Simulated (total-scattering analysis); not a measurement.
# Coordination and bond angles in liquid NaF

600 atoms of liquid NaF at 1400 K were simulated by classical molecular dynamics, Lennard-Jones and Coulomb ion parameters for SPC/E (Joung and Cheatham, J. Phys. Chem. B 112, 9020 (2008)), full charges. The density is 1.66 g/cm³. All curves are averages over 8.4 ps. How it was made: 600 atoms placed at random at 1.94 g/cm³, melted at 1800 K for 8 ps, cooled at 100 K/ps. Whether it lies above its melting point isn't tested.

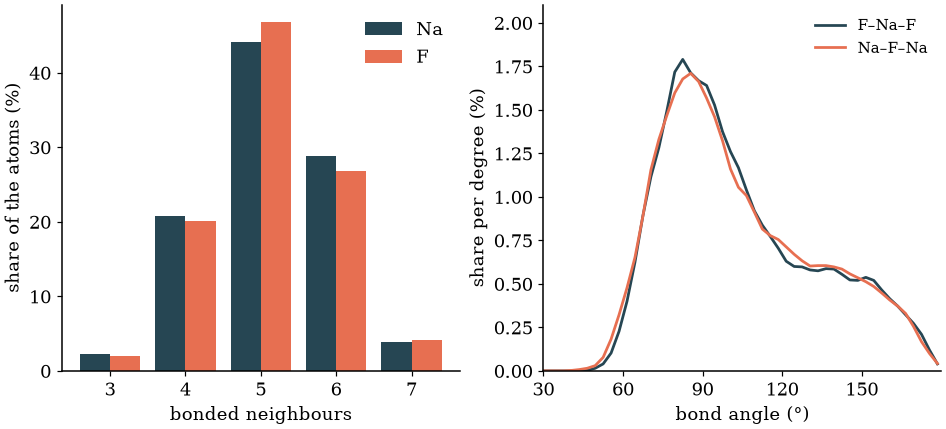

Two atoms count as bonded up to 3.54 Å for Na–F, the first minimum of their pair function; no other pairs are counted. 44 % of the Na atoms have five neighbours (5.12 on average). 47 % of the F atoms have five neighbours (5.12 on average). The F–Na–F angle is most common between 76° and 94°. The Na–F–Na angle is most common between 76° and 94°.

Cost of the run (LAMMPS, dynamics of 14118 steps in all, NaF, 600 atoms): 22 s of wall time on 1 thread of Arm Neoverse V2, shared host.
